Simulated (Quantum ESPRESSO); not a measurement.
# Atoms in KNiF₃

KNiF₃, cubic, space group Pm3̄m (No. 221); a = 4.053 Å. The picture shows the structure after relaxing cell and atoms with PBE in Quantum ESPRESSO.

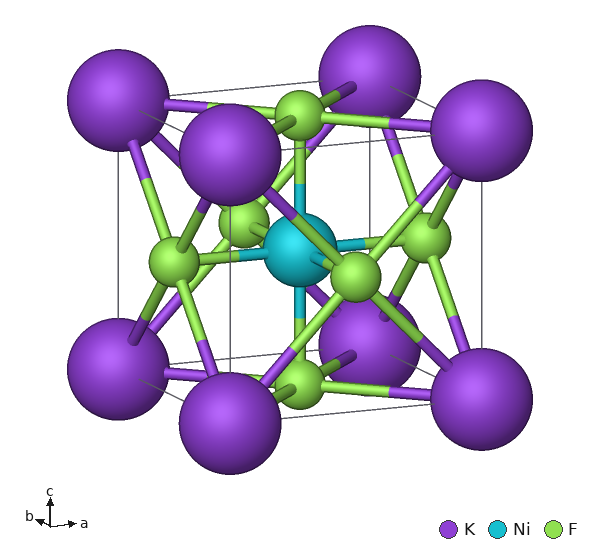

The picture shows more atoms than one cell owns: a corner is shared by eight cells, an edge by four and a face by two. That gives:

```
element        place  drawn  share of each  atoms
      K  at a corner      8            1/8      1
     Ni       inside      1              1      1
      F    on a face      6            1/2      3
```

So the cell holds 1 K, 1 Ni and 3 F, which is one formula unit of KNiF₃.

Its volume is 66.56 Å³ and the atoms in it weigh 154.79 u, so the density is 154.79 × 1.6605 / 66.56 = 3.86 g/cm³.

The run (Quantum ESPRESSO's pw.x, cell relaxation, PBE, spin-polarised, KNiF3, 10 atoms, k-mesh 4×4×4, cutoff 612.3 eV) took 6.1 min on 4 MPI ranks of Arm Neoverse V1, shared host.

[This study's Quantum ESPRESSO runs used version 7.5.]
